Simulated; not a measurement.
# The crystal structure of Li₅NCl₂

Li₅NCl₂, trigonal, space group R3̄m (No. 166), a = 3.537 Å and c = 27.793 Å. The picture shows the structure after relaxing cell and atoms with LDA.

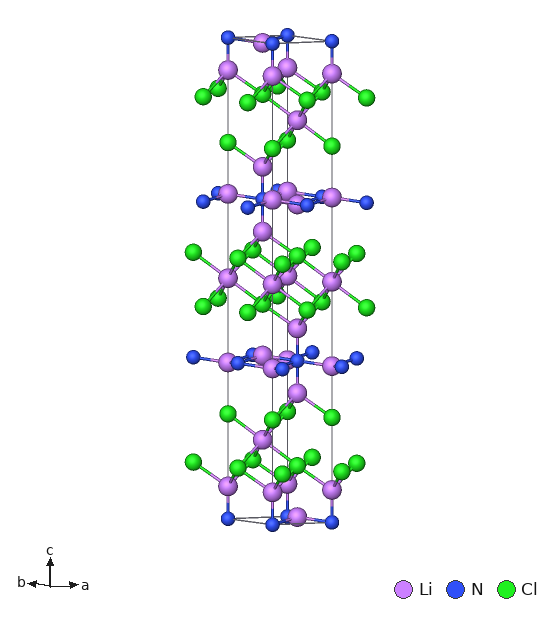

The frame is the conventional cell. Atoms beyond the cell are drawn where they complete the neighbours of those inside.

Of the 15 Li atoms in the cell, 3 have six Cl neighbours, 2.49 Å away, at the corners of a regular octahedron. 6 have three Cl and one N neighbours, one at 1.87 Å and three at 2.44 Å. The other 6 have three N neighbours, 2.06 Å away, in a flat triangle. Each N is bound to eight Li. Each Cl is bound to six Li. The bonds link all atoms into one three-dimensional net.

The conventional cell holds 3 formula units in 301.2 Å³, which makes a density of 1.98 g/cm³. The run says nothing on whether this crystal structure is the stable one.

The run (cell relaxation, LDA, Li5NCl2, 8 atoms, k-mesh 9×9×9, cutoff 420 eV) took 39 s on 1 thread of Intel Xeon 6975P-C (Granite Rapids), shared host.
